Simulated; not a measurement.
# TiS₂: electron bands

TiS₂ (space group P3̄m1, No. 164), a = 3.412 Å and c = 5.695 Å. These bands were computed with LDA (a plane-wave cutoff of 420 eV and 15 × 15 × 8 k-points). Dots are the computed points. Zero is the Fermi level.

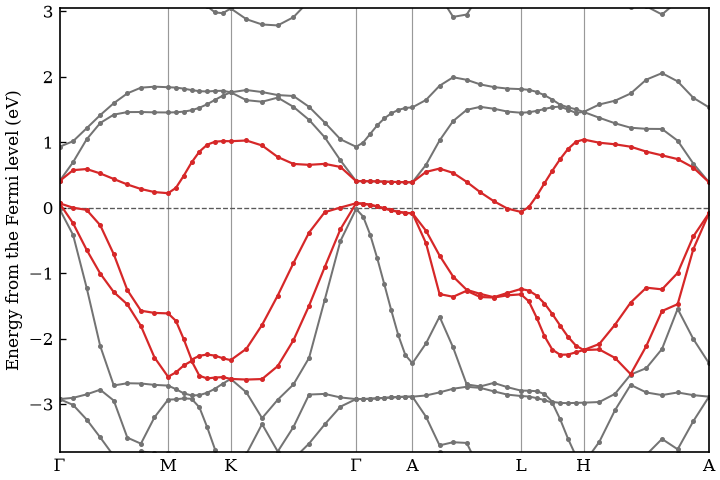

Three bands cross the Fermi level on these lines, so there is no gap. The bands overlap by only 0.13 eV, and LDA tends to make gaps too small, so the real material may have a small gap. The lowest of them runs from −2.62 eV between K and Γ (about 13 % of the way from K) to 0.07 eV at Γ. Another, higher up, runs from −2.33 eV at K to 0.07 eV at Γ.

Run times and hardware (LDA, TiS2, 3 atoms, k-mesh 15×15×8, cutoff 420 eV), all on 4 threads of Arm Neoverse V2, shared host:

| run | dense mesh | wall time |
| --- | --- | --- |
| SCF | – | 2.2 s |
| SCF, dense-mesh levels and bands, from a saved state | 18×18×10 | 4 s |
